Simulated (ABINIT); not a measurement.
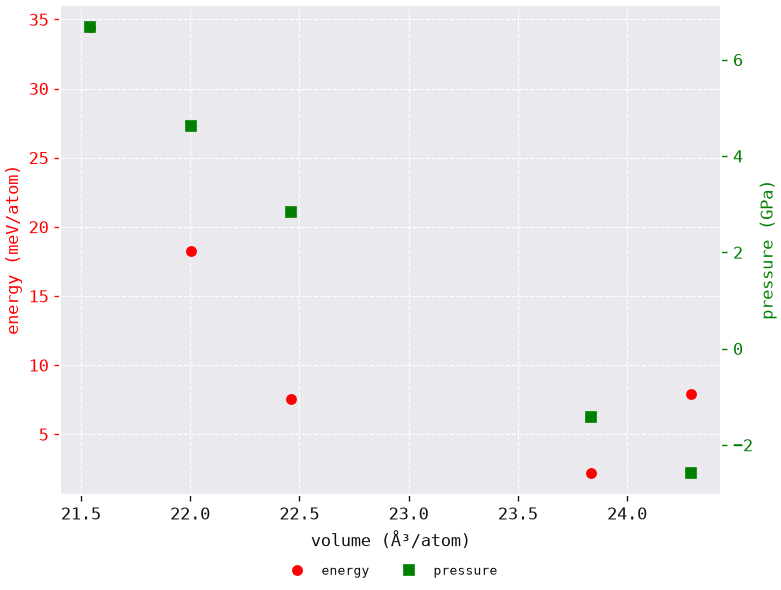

The picture above shows the energy and pressure against volume for SnAs, space group Fm-3m (No. 225).

Cell as given: a = 4.017 Å, b = 4.017 Å, c = 4.017 Å, α = 60.00°, β = 60.00°, γ = 60.00°; 2 atoms.

Computed with ABINIT 10.8.3: plane-wave DFT, no spin polarisation; energies at scaled volumes of the given cell, shape and fractions fixed, counted from the fit's minimum, third-order Birch-Murnaghan fit. Level: AM05.

```csv
setting,value
k mesh,8×8×8
occupations,Fermi–Dirac
smearing width,0.05 eV
potentials,JTH PAW PBE v2.0
wave cutoff,598.7 eV
program settings,ecut fine grid 1197.3 eV
```

The points at volume 22.92 Å³/atom and 23.38 Å³/atom are left out of the plot. What values does the calculation give there?

| volume (Å³/atom) | energy (meV/atom) | pressure (GPa) |
| --- | --- | --- |
| 22.92 | 1.66 | 1.26 |
| 23.38 | 0.01 | −0.15 |

Note: pressures at fixed basis lie under the slope of the energies.

Cost: the AM05 equation of state behind this (2 atoms in its input) took 3.3 min on one thread of Arm Neoverse V1. Command: `abinit run.abi > log 2>&1`. The host was shared with other jobs, which can slow a run.
